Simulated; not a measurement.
# How the field shapes the ¹⁷O line of LiTaO₃

LiTaO₃ in the trigonal space group R3c. The field gradients at the nuclei come from a PBEsol calculation by the program. ¹⁷O has spin 5/2. Drawn is its central transition under fast spinning, to second order in the quadrupolar coupling, with 0.25 ppm of broadening; dotted lines mark the isotropic shift.

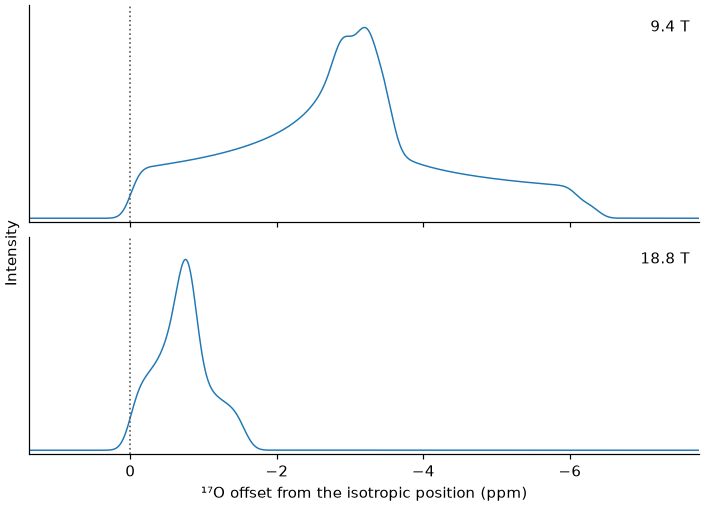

| site | neighbours | atoms in the computed cell | C_Q (MHz) | η |
| --- | --- | --- | --- | --- |
| O | two Ta and two Li at 1.91 to 2.30 Å | 6 | 1.05 | 0.89 |

One site gives one such line: its steps and horns come from crystallites in all orientations, not from several sites. The second-order effect pulls the line to the right of its isotropic position, the centre of gravity of O by 2.9 ppm at 9.4 T and by 0.7 ppm at 18.8 T. In ppm it falls with the square of the field, so the width shrinks by the same factor, 4.0.

Cost of the run (SCF and fields at the nuclei, PBEsol, LiTaO3, 10 atoms, k-mesh 4×4×4, cutoff 420 eV): 1.5 s of wall time on 4 threads of Arm Neoverse V1, shared host.
